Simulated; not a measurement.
# CoHO (singlet): PBE, r2SCAN, PBE0, B3LYP, wB97M-V over vertical spin and charge gaps and displaced geometries, def2-SVP

How well do these functionals follow the top wave-function level for CoHO (singlet) over vertical spin and charge gaps and displaced geometries?

Method: def2-SVP, all electrons in the functionals; program: unnamed code, Gaussian basis.

To be run: PBE, r2SCAN, PBE0, B3LYP, wB97M-V, at charge 0, singlet; charge 0, triplet; charge 1, doublet; displaced geometry v1; displaced geometry v2.

30 further runs of the same task are left out: 2 for a known fault of the program, 18 that didn't finish, 10 set aside as unsound or not needed.

## Step 1: The geometry

The geometry is a PBE0/def2-TZVP stationary point (not a proven minimum).

3 atoms, charge 0, spin multiplicity 1.

Atoms are counted from 1 here; the program's logs count them from 0.

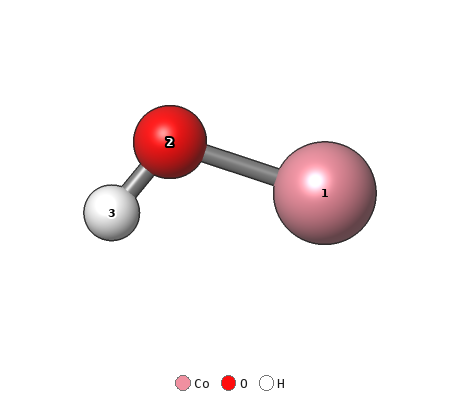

The structure; cobalt pink, oxygen red, hydrogen white; atoms are numbered from 1 in the order of the file.

No dispersion term is added; wB97M-V holds VV10 nonlocal correlation. B3LYP takes the VWN-RPA correlation.

The geometry shown and the zero of energy belong to the point charge 0, singlet. The yardstick, UCCSD(T), and other wave-function levels (R restricted, U unrestricted, valence and pair active spaces) come from earlier runs.

## Step 2: PBE, charge 0, singlet

Contents of in.yaml:

```yaml
crystal:
  periodic: [false, false, false]
  atoms:
    - {symbol: Co, position_ang: [0.000000, 0.016178, 0.389046]}
    - {symbol: O, position_ang: [0.000000, -0.107788, -1.323644]}
    - {symbol: H, position_ang: [0.000000, 0.765063, -1.736447]}
basis:
  gaussian: {orbitals: def2-SVP}
magnetization: {spin_polarized: true, initial_magnetization: 0}
hamiltonian: {xc: {name: PBE}}
output: {orbitals: {seedname: orbitals}}
```

On the command line:

```
> dft run in.yaml --threads 1 --pin off --events-out ev --progress --plain --max-ram 2393MiB
```

What it wrote:

```text
Functional definition: PBE
  name "PBE"
  cite "Perdew, Burke & Ernzerhof, Phys. Rev. Lett. 77, 3865 (1996) doi:10.1103/PhysRevLett.77.3865"
  parent pbe
  parameter kappa = 0.804
  parameter beta = 0.06672455060314922
  exchange = pbe_x(kappa = kappa, mu = beta*pi^2/3)
  correlation = pbe_c(beta = beta)
587 factors; their error is unknown
mean field evaluation 1: about -39659.1291 eV, gradient 5.8e1 eV
mean field evaluation 2: about -39343.1709 eV, gradient 1.7e2 eV
mean field evaluation 4: about -39569.8084 eV, gradient 1.5e2 eV
mean field evaluation 8: about -39671.0217 eV, gradient 1.1e1 eV
mean field evaluation 16: about -39672.9640 eV, gradient 3.4e0 eV
mean field evaluation 32: about -39673.2586 eV, gradient 2.6e-4 eV
mean field evaluation 64: about -39672.4662 eV, gradient 8.2e0 eV
mean field evaluation 96: about -39672.8846 eV, gradient 2.7e-3 eV
mean field evaluation 128: about -39673.2506 eV, gradient 5.6e-1 eV
mean field evaluation 160: about -39669.5232 eV, gradient 2.1e1 eV
mean field evaluation 192: about -39672.6001 eV, gradient 8.6e-1 eV
mean field evaluation 224: about -39673.2250 eV, gradient 1.7e-2 eV
mean field -39673.25856756 eV, -1457.9653608575 hartree, gradient 7.1e-6 eV, S^2 1.037498; 11 other end points of the search recorded, 0 dependent functions left out
reference -39673.25860925 eV, -1457.9653623894 hartree; 18, 18 occupied and 32, 32 virtual orbitals, 587 factors
Total energy: -39673.25860925 eV, -1457.9653623894 hartree
```

Wall time 27 s (1 thread of AMD EPYC 7R43, shared host).

From the report: ⟨S²⟩ of the determinant 1.037 (pure singlet: 0.00). The determinant is far from a pure spin state, so its energy mixes those of several spin states (harmless only where they are near-degenerate, as at dissociation).

## Step 3: PBE, charge 0, triplet

Changes to in.yaml since step 2:

```diff
@@ -8,3 +8,3 @@
   gaussian: {orbitals: def2-SVP}
-magnetization: {spin_polarized: true, initial_magnetization: 0}
+magnetization: {spin_polarized: true, initial_magnetization: 2}
 hamiltonian: {xc: {name: PBE}}
```

Same command.

What it wrote, cut to the lines that bear on the results:

```text
Functional definition: PBE
  name "PBE"
  cite "Perdew, Burke & Ernzerhof, Phys. Rev. Lett. 77, 3865 (1996) doi:10.1103/PhysRevLett.77.3865"
  parent pbe
[...]
587 factors; their error is unknown
[...]
mean field -39673.89644325 eV, -1457.9888023564 hartree, gradient 9.2e-6 eV, S^2 2.160107; 7 other end points of the search recorded, 0 dependent functions left out
reference -39673.89648920 eV, -1457.9888040450 hartree; 19, 17 occupied and 31, 33 virtual orbitals, 587 factors
Total energy: -39673.89648920 eV, -1457.9888040450 hartree
```

It took 16 s on 1 thread of AMD EPYC 7R43, shared host.

From the report: ⟨S²⟩ of the determinant 2.160 (pure triplet: 2.00).

From charge 0, singlet: -14.7 kcal/mol.

## Step 4: PBE, charge 1, doublet

Changes to in.yaml since step 3:

```diff
@@ -8,3 +8,4 @@
   gaussian: {orbitals: def2-SVP}
-magnetization: {spin_polarized: true, initial_magnetization: 2}
+total_charge: 1
+magnetization: {spin_polarized: true, initial_magnetization: 1}
 hamiltonian: {xc: {name: PBE}}
```

The command is unchanged.

What it wrote, cut to the lines that bear on the results:

```text
Functional definition: PBE
  name "PBE"
  cite "Perdew, Burke & Ernzerhof, Phys. Rev. Lett. 77, 3865 (1996) doi:10.1103/PhysRevLett.77.3865"
  parent pbe
[...]
587 factors; their error is unknown
[...]
mean field -39665.71382909 eV, -1457.6880968327 hartree, gradient 1.9e-6 eV, S^2 1.747873; 23 other end points of the search recorded, 0 dependent functions left out
reference -39665.71388188 eV, -1457.6880987725 hartree; 18, 17 occupied and 32, 33 virtual orbitals, 587 factors
Total energy: -39665.71388188 eV, -1457.6880987725 hartree
```

It took 33 s on 1 thread of AMD EPYC 7R43, shared host.

From the report: ⟨S²⟩ of the determinant 1.748 (pure doublet: 0.75). The determinant is far from a pure spin state, so its energy mixes those of several spin states (harmless only where they are near-degenerate, as at dissociation).

From charge 0, singlet: +174.0 kcal/mol.

## Step 5: PBE, displaced geometry v1

Contents of in.yaml:

```yaml
crystal:
  periodic: [false, false, false]
  atoms:
    - {symbol: Co, position_ang: [-0.000450, 0.019006, 0.392110]}
    - {symbol: O, position_ang: [-0.001283, -0.121103, -1.331733]}
    - {symbol: H, position_ang: [0.046681, 0.811058, -1.787150]}
basis:
  gaussian: {orbitals: def2-SVP}
magnetization: {spin_polarized: true, initial_magnetization: 0}
hamiltonian: {xc: {name: PBE}}
output: {orbitals: {seedname: orbitals}}
```

The command is unchanged.

What it wrote, cut to the lines that bear on the results:

```text
Functional definition: PBE
  name "PBE"
  cite "Perdew, Burke & Ernzerhof, Phys. Rev. Lett. 77, 3865 (1996) doi:10.1103/PhysRevLett.77.3865"
  parent pbe
[...]
587 factors; their error is unknown
[...]
mean field -39673.20050498 eV, -1457.9632270969 hartree, gradient 1.7e-6 eV, S^2 1.041319; 11 other end points of the search recorded, 0 dependent functions left out
reference -39673.20054649 eV, -1457.9632286223 hartree; 18, 18 occupied and 32, 32 virtual orbitals, 587 factors
Total energy: -39673.20054649 eV, -1457.9632286223 hartree
```

It took 21 s on 1 thread of AMD EPYC 7R43, shared host.

From the report: ⟨S²⟩ of the determinant 1.041 (pure singlet: 0.00). The determinant is far from a pure spin state, so its energy mixes those of several spin states (harmless only where they are near-degenerate, as at dissociation).

From charge 0, singlet: +1.3 kcal/mol.

## Step 6: PBE, displaced geometry v2

Contents of in.yaml:

```yaml
crystal:
  periodic: [false, false, false]
  atoms:
    - {symbol: Co, position_ang: [0.035908, 0.014733, 0.386558]}
    - {symbol: O, position_ang: [-0.128967, -0.100859, -1.314538]}
    - {symbol: H, position_ang: [-0.052346, 0.739568, -1.735521]}
basis:
  gaussian: {orbitals: def2-SVP}
magnetization: {spin_polarized: true, initial_magnetization: 0}
hamiltonian: {xc: {name: PBE}}
output: {orbitals: {seedname: orbitals}}
```

The command is unchanged.

What it wrote, cut to the lines that bear on the results:

```text
Functional definition: PBE
  name "PBE"
  cite "Perdew, Burke & Ernzerhof, Phys. Rev. Lett. 77, 3865 (1996) doi:10.1103/PhysRevLett.77.3865"
  parent pbe
[...]
587 factors; their error is unknown
[...]
mean field -39673.22565245 eV, -1457.9641512495 hartree, gradient 2.8e-6 eV, S^2 1.037080; 11 other end points of the search recorded, 0 dependent functions left out
reference -39673.22569419 eV, -1457.9641527831 hartree; 18, 18 occupied and 32, 32 virtual orbitals, 587 factors
Total energy: -39673.22569419 eV, -1457.9641527831 hartree
```

It took 23 s on 1 thread of AMD EPYC 7R43, shared host.

From the report: ⟨S²⟩ of the determinant 1.037 (pure singlet: 0.00). The determinant is far from a pure spin state, so its energy mixes those of several spin states (harmless only where they are near-degenerate, as at dissociation).

From charge 0, singlet: +0.8 kcal/mol.

## Step 7: r2SCAN, charge 0, singlet

Contents of in.yaml:

```yaml
crystal:
  periodic: [false, false, false]
  atoms:
    - {symbol: Co, position_ang: [0.000000, 0.016178, 0.389046]}
    - {symbol: O, position_ang: [0.000000, -0.107788, -1.323644]}
    - {symbol: H, position_ang: [0.000000, 0.765063, -1.736447]}
basis:
  gaussian: {orbitals: def2-SVP}
magnetization: {spin_polarized: true, initial_magnetization: 0}
hamiltonian: {xc: {name: r2SCAN}}
```

The command is unchanged.

What it wrote, cut to the lines that bear on the results:

```text
Functional definition: r2SCAN
  name "r2SCAN"
  cite "Furness, Kaplan, Ning, Perdew & Sun, J. Phys. Chem. Lett. 11, 8208 (2020) doi:10.1021/acs.jpclett.0c02405"
  cite "Furness, Kaplan, Ning, Perdew & Sun, J. Phys. Chem. Lett. 11, 9248 (2020) doi:10.1021/acs.jpclett.0c03077"
  parent r2scan
[...]
587 factors; their error is unknown
[...]
mean field -39680.37050113 eV, -1458.2267195953 hartree, gradient 7.0e-6 eV, S^2 1.422013; 13 other end points of the search recorded, 0 dependent functions left out
reference -39680.37052786 eV, -1458.2267205776 hartree; 18, 18 occupied and 32, 32 virtual orbitals, 587 factors
Total energy: -39680.37052786 eV, -1458.2267205776 hartree
```

It took 81 s on 1 thread of AMD EPYC 7R43, shared host.

From the report: ⟨S²⟩ of the determinant 1.422 (pure singlet: 0.00). The determinant is far from a pure spin state, so its energy mixes those of several spin states (harmless only where they are near-degenerate, as at dissociation).

## Step 8: r2SCAN, charge 0, triplet

Changes to in.yaml since step 7:

```diff
@@ -8,3 +8,3 @@
   gaussian: {orbitals: def2-SVP}
-magnetization: {spin_polarized: true, initial_magnetization: 0}
+magnetization: {spin_polarized: true, initial_magnetization: 2}
 hamiltonian: {xc: {name: r2SCAN}}
```

The command is unchanged.

What it wrote, cut to the lines that bear on the results:

```text
Functional definition: r2SCAN
  name "r2SCAN"
  cite "Furness, Kaplan, Ning, Perdew & Sun, J. Phys. Chem. Lett. 11, 8208 (2020) doi:10.1021/acs.jpclett.0c02405"
  cite "Furness, Kaplan, Ning, Perdew & Sun, J. Phys. Chem. Lett. 11, 9248 (2020) doi:10.1021/acs.jpclett.0c03077"
  parent r2scan
[...]
587 factors; their error is unknown
[...]
mean field -39681.18839614 eV, -1458.2567766827 hartree, gradient 3.7e-6 eV, S^2 2.348417; 9 other end points of the search recorded, 0 dependent functions left out
reference -39681.18842267 eV, -1458.2567776574 hartree; 19, 17 occupied and 31, 33 virtual orbitals, 587 factors
Total energy: -39681.18842267 eV, -1458.2567776574 hartree
```

Run time: 31 s. Hardware: 1 thread of AMD EPYC 7R43, shared host.

From the report: ⟨S²⟩ of the determinant 2.348 (pure triplet: 2.00).

From charge 0, singlet: -18.9 kcal/mol.

## Step 9: r2SCAN, charge 1, doublet

Changes to in.yaml since step 8:

```diff
@@ -8,3 +8,4 @@
   gaussian: {orbitals: def2-SVP}
-magnetization: {spin_polarized: true, initial_magnetization: 2}
+total_charge: 1
+magnetization: {spin_polarized: true, initial_magnetization: 1}
 hamiltonian: {xc: {name: r2SCAN}}
```

The command is unchanged.

What it wrote, cut to the lines that bear on the results:

```text
Functional definition: r2SCAN
  name "r2SCAN"
  cite "Furness, Kaplan, Ning, Perdew & Sun, J. Phys. Chem. Lett. 11, 8208 (2020) doi:10.1021/acs.jpclett.0c02405"
  cite "Furness, Kaplan, Ning, Perdew & Sun, J. Phys. Chem. Lett. 11, 9248 (2020) doi:10.1021/acs.jpclett.0c03077"
  parent r2scan
[...]
587 factors; their error is unknown
[...]
mean field -39673.05399162 eV, -1457.9578428302 hartree, gradient 5.0e-6 eV, S^2 1.759390; 20 other end points of the search recorded, 0 dependent functions left out
reference -39673.05401701 eV, -1457.9578437633 hartree; 18, 17 occupied and 32, 33 virtual orbitals, 587 factors
Total energy: -39673.05401701 eV, -1457.9578437633 hartree
```

It took 79 s on 1 thread of AMD EPYC 7R43, shared host.

From the report: ⟨S²⟩ of the determinant 1.759 (pure doublet: 0.75). The determinant is far from a pure spin state, so its energy mixes those of several spin states (harmless only where they are near-degenerate, as at dissociation).

From charge 0, singlet: +168.7 kcal/mol.

## Step 10: r2SCAN, displaced geometry v1

Contents of in.yaml:

```yaml
crystal:
  periodic: [false, false, false]
  atoms:
    - {symbol: Co, position_ang: [-0.000450, 0.019006, 0.392110]}
    - {symbol: O, position_ang: [-0.001283, -0.121103, -1.331733]}
    - {symbol: H, position_ang: [0.046681, 0.811058, -1.787150]}
basis:
  gaussian: {orbitals: def2-SVP}
magnetization: {spin_polarized: true, initial_magnetization: 0}
hamiltonian: {xc: {name: r2SCAN}}
```

Launched as before.

What it wrote, cut to the lines that bear on the results:

```text
Functional definition: r2SCAN
  name "r2SCAN"
  cite "Furness, Kaplan, Ning, Perdew & Sun, J. Phys. Chem. Lett. 11, 8208 (2020) doi:10.1021/acs.jpclett.0c02405"
  cite "Furness, Kaplan, Ning, Perdew & Sun, J. Phys. Chem. Lett. 11, 9248 (2020) doi:10.1021/acs.jpclett.0c03077"
  parent r2scan
[...]
587 factors; their error is unknown
[...]
mean field -39680.28015895 eV, -1458.2233995816 hartree, gradient 8.9e-6 eV, S^2 1.446791; 13 other end points of the search recorded, 0 dependent functions left out
reference -39680.28018530 eV, -1458.2234005498 hartree; 18, 18 occupied and 32, 32 virtual orbitals, 587 factors
Total energy: -39680.28018530 eV, -1458.2234005498 hartree
```

Wall time 72 s (1 thread of AMD EPYC 7R43, shared host).

From the report: ⟨S²⟩ of the determinant 1.447 (pure singlet: 0.00). The determinant is far from a pure spin state, so its energy mixes those of several spin states (harmless only where they are near-degenerate, as at dissociation).

From charge 0, singlet: +2.1 kcal/mol.

## Step 11: r2SCAN, displaced geometry v2

Contents of in.yaml:

```yaml
crystal:
  periodic: [false, false, false]
  atoms:
    - {symbol: Co, position_ang: [0.035908, 0.014733, 0.386558]}
    - {symbol: O, position_ang: [-0.128967, -0.100859, -1.314538]}
    - {symbol: H, position_ang: [-0.052346, 0.739568, -1.735521]}
basis:
  gaussian: {orbitals: def2-SVP}
magnetization: {spin_polarized: true, initial_magnetization: 0}
hamiltonian: {xc: {name: r2SCAN}}
```

Launched as before.

What it wrote, cut to the lines that bear on the results:

```text
Functional definition: r2SCAN
  name "r2SCAN"
  cite "Furness, Kaplan, Ning, Perdew & Sun, J. Phys. Chem. Lett. 11, 8208 (2020) doi:10.1021/acs.jpclett.0c02405"
  cite "Furness, Kaplan, Ning, Perdew & Sun, J. Phys. Chem. Lett. 11, 9248 (2020) doi:10.1021/acs.jpclett.0c03077"
  parent r2scan
[...]
587 factors; their error is unknown
[...]
mean field -39680.34889168 eV, -1458.2259254629 hartree, gradient 4.2e-6 eV, S^2 1.420448; 13 other end points of the search recorded, 0 dependent functions left out
reference -39680.34891849 eV, -1458.2259264481 hartree; 18, 18 occupied and 32, 32 virtual orbitals, 587 factors
Total energy: -39680.34891849 eV, -1458.2259264481 hartree
```

Run time: 63 s. Hardware: 1 thread of AMD EPYC 7R43, shared host.

From the report: ⟨S²⟩ of the determinant 1.420 (pure singlet: 0.00). The determinant is far from a pure spin state, so its energy mixes those of several spin states (harmless only where they are near-degenerate, as at dissociation).

From charge 0, singlet: +0.5 kcal/mol.

## Step 12: PBE0, charge 0, singlet

Contents of in.yaml:

```yaml
crystal:
  periodic: [false, false, false]
  atoms:
    - {symbol: Co, position_ang: [0.000000, 0.016178, 0.389046]}
    - {symbol: O, position_ang: [0.000000, -0.107788, -1.323644]}
    - {symbol: H, position_ang: [0.000000, 0.765063, -1.736447]}
basis:
  gaussian: {orbitals: def2-SVP}
magnetization: {spin_polarized: true, initial_magnetization: 0}
hamiltonian: {xc: {name: PBE0}}
output: {orbitals: {seedname: orbitals}}
```

Same command.

What it wrote, cut to the lines that bear on the results:

```text
Functional definition: PBE0
  name "PBE0"
  cite "Adamo & Barone, J. Chem. Phys. 110, 6158 (1999) doi:10.1063/1.478522"
  cite "Perdew, Burke & Ernzerhof, Phys. Rev. Lett. 77, 3865 (1996) doi:10.1103/PhysRevLett.77.3865"
  parent pbe
[...]
513 factors; integrals over basis functions are off by at most 6.7e-4 eV
[...]
mean field -39673.14864852 eV, -1457.9613214072 hartree, gradient 1.9e-6 eV, S^2 1.332630; 11 other end points of the search recorded, 0 dependent functions left out
reference -39673.14868542 eV, -1457.9613227630 hartree; 18, 18 occupied and 32, 32 virtual orbitals, 513 factors
Total energy: -39673.14868542 eV, -1457.9613227630 hartree
```

It took 54 s on 1 thread of AMD EPYC 7R43, shared host.

From the report: ⟨S²⟩ of the determinant 1.333 (pure singlet: 0.00). The determinant is far from a pure spin state, so its energy mixes those of several spin states (harmless only where they are near-degenerate, as at dissociation).

## Step 13: PBE0, charge 0, triplet

Changes to in.yaml since step 12:

```diff
@@ -8,3 +8,3 @@
   gaussian: {orbitals: def2-SVP}
-magnetization: {spin_polarized: true, initial_magnetization: 0}
+magnetization: {spin_polarized: true, initial_magnetization: 2}
 hamiltonian: {xc: {name: PBE0}}
```

Launched as before.

What it wrote, cut to the lines that bear on the results:

```text
Functional definition: PBE0
  name "PBE0"
  cite "Adamo & Barone, J. Chem. Phys. 110, 6158 (1999) doi:10.1063/1.478522"
  cite "Perdew, Burke & Ernzerhof, Phys. Rev. Lett. 77, 3865 (1996) doi:10.1103/PhysRevLett.77.3865"
  parent pbe
[...]
514 factors; integrals over basis functions are off by at most 6.7e-4 eV
[...]
mean field -39674.05362400 eV, -1457.9945786425 hartree, gradient 6.1e-6 eV, S^2 2.486579; 8 other end points of the search recorded, 0 dependent functions left out
reference -39674.05366140 eV, -1457.9945800172 hartree; 19, 17 occupied and 31, 33 virtual orbitals, 514 factors
Total energy: -39674.05366140 eV, -1457.9945800172 hartree
```

Wall time 17 s (1 thread of AMD EPYC 7R43, shared host).

From the report: ⟨S²⟩ of the determinant 2.487 (pure triplet: 2.00).

From charge 0, singlet: -20.9 kcal/mol.

## Step 14: PBE0, charge 1, doublet

Changes to in.yaml since step 13:

```diff
@@ -8,3 +8,4 @@
   gaussian: {orbitals: def2-SVP}
-magnetization: {spin_polarized: true, initial_magnetization: 2}
+total_charge: 1
+magnetization: {spin_polarized: true, initial_magnetization: 1}
 hamiltonian: {xc: {name: PBE0}}
```

Launched as before.

What it wrote, cut to the lines that bear on the results:

```text
Functional definition: PBE0
  name "PBE0"
  cite "Adamo & Barone, J. Chem. Phys. 110, 6158 (1999) doi:10.1063/1.478522"
  cite "Perdew, Burke & Ernzerhof, Phys. Rev. Lett. 77, 3865 (1996) doi:10.1103/PhysRevLett.77.3865"
  parent pbe
[...]
513 factors; integrals over basis functions are off by at most 6.7e-4 eV
[...]
mean field -39665.76527024 eV, -1457.6899872601 hartree, gradient 2.3e-6 eV, S^2 1.759441; 21 other end points of the search recorded, 0 dependent functions left out
reference -39665.76530887 eV, -1457.6899886796 hartree; 18, 17 occupied and 32, 33 virtual orbitals, 513 factors
Total energy: -39665.76530887 eV, -1457.6899886796 hartree
```

Wall time 57 s (1 thread of AMD EPYC 7R43, shared host).

From the report: ⟨S²⟩ of the determinant 1.759 (pure doublet: 0.75). The determinant is far from a pure spin state, so its energy mixes those of several spin states (harmless only where they are near-degenerate, as at dissociation).

From charge 0, singlet: +170.3 kcal/mol.

## Step 15: PBE0, displaced geometry v1

Contents of in.yaml:

```yaml
crystal:
  periodic: [false, false, false]
  atoms:
    - {symbol: Co, position_ang: [-0.000450, 0.019006, 0.392110]}
    - {symbol: O, position_ang: [-0.001283, -0.121103, -1.331733]}
    - {symbol: H, position_ang: [0.046681, 0.811058, -1.787150]}
basis:
  gaussian: {orbitals: def2-SVP}
magnetization: {spin_polarized: true, initial_magnetization: 0}
hamiltonian: {xc: {name: PBE0}}
output: {orbitals: {seedname: orbitals}}
```

Launched as before.

What it wrote, cut to the lines that bear on the results:

```text
Functional definition: PBE0
  name "PBE0"
  cite "Adamo & Barone, J. Chem. Phys. 110, 6158 (1999) doi:10.1063/1.478522"
  cite "Perdew, Burke & Ernzerhof, Phys. Rev. Lett. 77, 3865 (1996) doi:10.1103/PhysRevLett.77.3865"
  parent pbe
[...]
512 factors; integrals over basis functions are off by at most 1.7e-3 eV
[...]
mean field -39673.04143122 eV, -1457.9573812440 hartree, gradient 2.6e-6 eV, S^2 1.346272; 12 other end points of the search recorded, 0 dependent functions left out
reference -39673.04146798 eV, -1457.9573825949 hartree; 18, 18 occupied and 32, 32 virtual orbitals, 512 factors
Total energy: -39673.04146798 eV, -1457.9573825949 hartree
```

Run time: 37 s. Hardware: 1 thread of AMD EPYC 7R43, shared host.

From the report: ⟨S²⟩ of the determinant 1.346 (pure singlet: 0.00). The determinant is far from a pure spin state, so its energy mixes those of several spin states (harmless only where they are near-degenerate, as at dissociation).

From charge 0, singlet: +2.5 kcal/mol.

(Part 1 of 2 ends here.)
